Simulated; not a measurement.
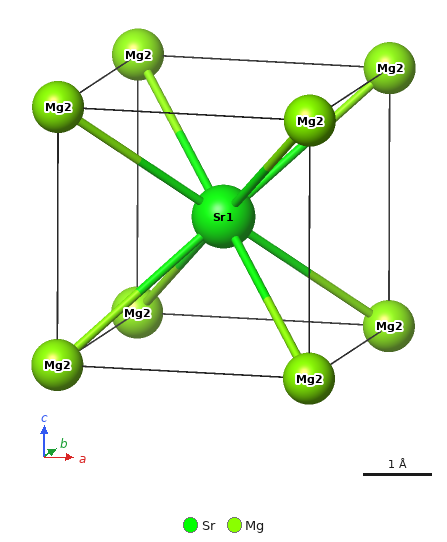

*The structure (ball-and-stick view of the cell of the calculation, seen slightly off an axis; atoms are numbered from 1 in the order of the input).*

Near neighbours in the crystal (not all of them lie inside the picture): Sr has 8 Mg at 3.37 to 3.41 Å; Mg has 8 Sr at 3.37 to 3.41 Å.

**Field-gradient calculation, with input and output: SrMg**

System: SrMg (R-3m, 2 atoms in the cell).
Method: DFT, LDA, PAW with the program's default frozen-core files, scalar-relativistic, no spin polarisation.

The structure derives from an entry of the Crystallography Open Database. It belongs to a series of runs on one base structure; here: equal xy, yz and zx shear strains of +1 %, PAW files. Figures and captions count atoms from 1; the log counts them from 0 in places.

What the program printed:
```
Sr: output.efg is read without spin–orbit coupling, which moves field gradients at and beside such atoms by some per cent and up to a factor of two; PAW files take it under magnetization.noncollinear and magnetization.spin_orbit
Engine: dft, aarch64-unknown-linux-gnu
Pseudopotentials: kind: paw
Pseudopotential: Sr, paw, valence charge 10, recommended cutoff 420 eV (normal), Sr.paw
Pseudopotential: Mg, paw, valence charge 10, recommended cutoff 420 eV (normal), Mg.paw
Functional definition: SPW92
  exchange = slater_x
  correlation = pw_c
Crystal: 2 atoms, lattice volume = 59.315 Å³
Basis set: ecut = 420 eV, 1195 PW (Γ)
Bands: 14, of which v1, the nominal top of the filled ones, is band 10 counted from 1 (9 counted from 0)
Symmetry: 12 space group operations
Space group: R-3m (ITA 166), of the structure as read, at distance tolerance 3.9e-5 Å
k-points: 85 of 729
Non-local potential: Sr, projectors of the file, l = 0: 3, l = 1: 2, l = 2: 2
Non-local potential: Mg, projectors of the file, l = 0: 3, l = 1: 2, l = 2: 1
PAW form: soft (Blöchl's): semilocal exchange-correlation on the pseudo side does not see the compensation charge
PAW frozen core: Sr, regenerated for the run's functional, and the local potential with it (the file was generated under x = pbe(κ = 0.804, μ = 0.2195149727645171), c = pbe(β = 0.06672455060314922))
PAW frozen core: Mg, regenerated for the run's functional, and the local potential with it (the file was generated under x = pbe(κ = 0.804, μ = 0.2195149727645171), c = pbe(β = 0.06672455060314922))
PAW one-centre angular grid: Sr, 110 points (default); XC on 64 Gauss nodes
PAW one-centre angular grid: Mg, 110 points (default); XC on 64 Gauss nodes
Initial density: superposition of atomic densities (neutral atoms: chi_scale 0, normalization atom), corrected by the library's trained network
Initial wavefunctions: pseudopotential atomic-orbital guess
Functional: x = slater, c = lda
SCF iter   1: F=—  HF=-5346.011000 eV  |F-HF|=—  |Δ(HF+E_count)|=         —  Δρ=4.99e-3  dr2=4.59e-3  ethr=1.77e-3  ⟨swp⟩=7.0  Hψ=7718  notcnv=0
preconditioner: auto → Kerker (q_TF=auto, 2.276 Å⁻¹)  [metal: Δε(μ)=0.012 eV  Ē_g=4.181 eV  σ=0.050 eV  W_gap=0.06  n_scr=12 (ndim 8)  ℏωp=9.6 eV  f_vac=0.000  D(μ)=1.48/eV (n_scr^D=6)]
SCF iter   2: F=—  HF=-5346.007364 eV  |F-HF|=—  |Δ(HF+E_count)|=   3.64e-3  Δρ=2.19e-3  dr2=1.04e-3  ethr=2.30e-5  ⟨swp⟩=2.0  Hψ=2769  notcnv=0
SCF iter   3: F=—  HF=-5346.007176 eV  |F-HF|=—  |Δ(HF+E_count)|=   1.88e-4  Δρ=5.50e-4  dr2=1.25e-4  ethr=5.20e-6  ⟨swp⟩=2.0  Hψ=1542  notcnv=0
SCF iter   4: F=—  HF=-5346.007199 eV  |F-HF|=—  |Δ(HF+E_count)|=   2.29e-5  Δρ=1.14e-4  dr2=4.73e-6  ethr=6.26e-7  ⟨swp⟩=2.3  Hψ=1634  notcnv=0
SCF iter   5: F=—  HF=-5346.007199 eV  |F-HF|=—  |Δ(HF+E_count)|=   2.41e-7  Δρ=2.60e-5  dr2=4.39e-7  ethr=2.36e-8  ⟨swp⟩=2.4  Hψ=1771  notcnv=0
SCF iter   6: F=-5346.007199 eV  HF=-5346.007199 eV  |F-HF|=5.24e-9  |Δ(HF+E_count)|=   2.12e-7  Δρ=5.80e-6  dr2=1.62e-8  ethr=5.00e-10  ⟨swp⟩=7.1  Hψ=6260  notcnv=0
SCF 1 converged in 6 iterations: F = -5346.007199 eV  dr2 = 1.62e-8
  greatest PAW one-centre occupation: 1.000 electrons in one spin orbital (limit 2), on the Mg atom at site 1 (counted from 0), in its partial waves of l = 1
```

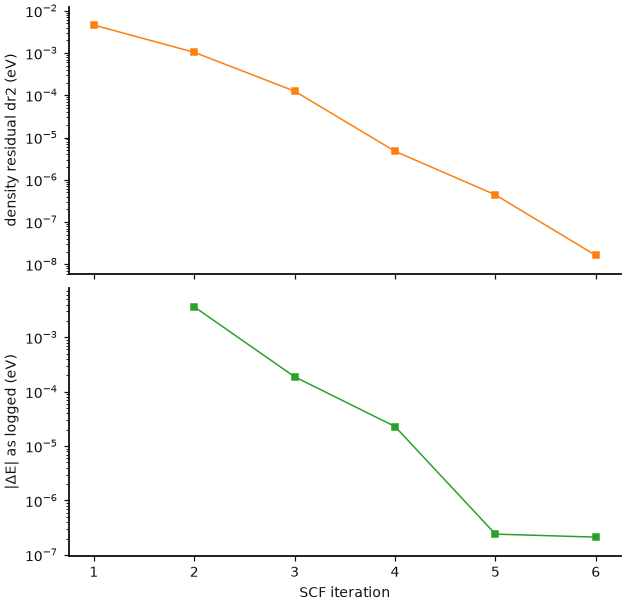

*Convergence of the self-consistent field: density residual dr2 and size of the energy change against the SCF iteration.*

The residual falls at every step.

```
SCF converged after 6 iterations
Free energy (F): -5346.007199 eV
Harris-Foulkes:  -5346.007199 eV  (|F-HF|=5.24e-9)
Internal energy: -5345.995434 eV  (E = F + TS)
E sigma→0 (E₀):  -5346.001316 eV
Entropy (-TS):   -0.011765 eV (-5.882 meV/atom)
Fermi energy:    6.961054 eV
--- Per-component energies (eV) ---
  E_band       = -449.704251
  E_kinetic    = 321.585947
  E_local      = -2315.299234  (includes V_loc(G=0)·N_el)
  E_nonlocal   = 303.709281
  E_hartree    = 755.398182
  E_xc         = -199.647782
  E_vxc        = -198.302712  (∫ρ·V_xc dr)
  E_paw        = -2868.509259  (= ΣΔE_a)
  E_vpaw       = -72.190392  (= ΣTr[D̂ρ^β])
  E_aug_tail   = 0.000000  (compensation charges beyond the density's cutoff)
  E_ewald      = -1343.677184
  E_core_change = 0.444615  (= ΣΔE_core)
  E_smearing   = -0.011765  (= −TS)
  E_closure    = 0.000000  (closes the sum)
  Σ components = -5346.007199   (vs F -5346.007199, Δ=0.00e0)
--- Forces (eV/Å), atoms counted from 1 ---
  atom   1  Sr     0.00000000     0.00000000     0.00000000
  atom   2  Mg     0.00000000    -0.00000000    -0.00000000
  max |Σ_I F_I| component: 9.20e-31 eV/Å
--- Stress (GPa, compression-positive) ---
        3.437818      -0.299110      -0.299110
       -0.299110       3.437818      -0.299110
       -0.299110      -0.299110       3.437818
  P = ⅓ Tr σ = 3.4378 GPa (34.378 kbar)
--- PAW observables at the nuclei: V_zz in 10²¹ V/m², potentials from the cell's mean, atoms counted from 1 ---
  atom   1  Sr V_zz =    -0.049832   η = 0.0000   by run symmetry: allowed
            electrostatic potential = -5507.031669 V   contact ρ = 399284.313380 e/Å³
  atom   2  Mg V_zz =    -0.098073   η = 0.0000   by run symmetry: allowed
            electrostatic potential = -1100.730976 V   contact ρ = 7720.986139 e/Å³
--- Band table (eV; the first three rows and the last of 85) ---
  k-point 0: bands = ["-68.1129", "-35.5435", "-35.5435", "-35.5381", "-28.5141", "-10.4922", "-10.4922", "-10.4826", "1.6900", "7.5726", "7.5726", "11.3679", "11.3679", "11.3695"]
  k-point 1: bands = ["-68.1129", "-35.5436", "-35.5434", "-35.5382", "-28.5120", "-10.5267", "-10.4889", "-10.4821", "1.8470", "7.4726", "7.6590", "10.7917", "10.8309", "11.1220"]
  k-point 2: bands = ["-68.1129", "-35.5439", "-35.5434", "-35.5383", "-28.5067", "-10.6192", "-10.4806", "-10.4742", "2.2988", "6.9739", "7.9032", "10.0978", "10.1569", "11.1217"]
  k-point 84: bands = ["-68.1128", "-35.5446", "-35.5446", "-35.5394", "-28.4641", "-10.7000", "-10.6985", "-10.6982", "5.8495", "6.1800", "6.2297", "8.4933", "10.4444", "10.6060"]
```

The run was set up as follows.

Input:
```yaml
crystal:
  lattice:
    - [3.9, 0.0195, 0.0195]
    - [0.0195, 3.9, 0.0195]
    - [0.0195, 0.0195, 3.9]
  atoms:
    - { symbol: Sr, position: [0.5, 0.5, 0.5] }
    - { symbol: Mg, position: [0.0, 0.0, 0.0] }
kpoints:
  mp_grid: { grid: [9, 9, 9] }
scf:
  occupations: { method: fermi_dirac, width: 0.05 }
hamiltonian:
  xc: lda
  pseudopotentials: { kind: paw }
output:
  forces: true
  stress: true
  eigenvalues: true
  efg: { contact_densities: true }
```

Run as:
```bash
dft run input.yaml --threads 1 --pin off --max-ram 3072MiB --backend cpu --events-out ev --progress --plain --runs-dir out
```

Results in brief:

| quantity | value |
| --- | --- |
| outcome | converged |
| space group (tolerance 0.01 Å) | R-3m (166) |
| electrons treated | 20 |
| free energy | −5346.0072 eV |
| Fermi energy | 6.961 eV |
| pressure | 3.44 GPa |
| field gradient V_zz (10²¹ V/m²) | Sr −0.0498, Mg −0.0981 |
| largest force (length of the vector) | under 0.001 eV/Å |
| hardware | 1 thread of Arm Neoverse V1, 24 GiB of memory available, shared host |
| wall time | 4.5 s |
| peak memory | 0.36 GiB |

Notes:

The program warns: the field gradients leave out spin–orbit coupling.
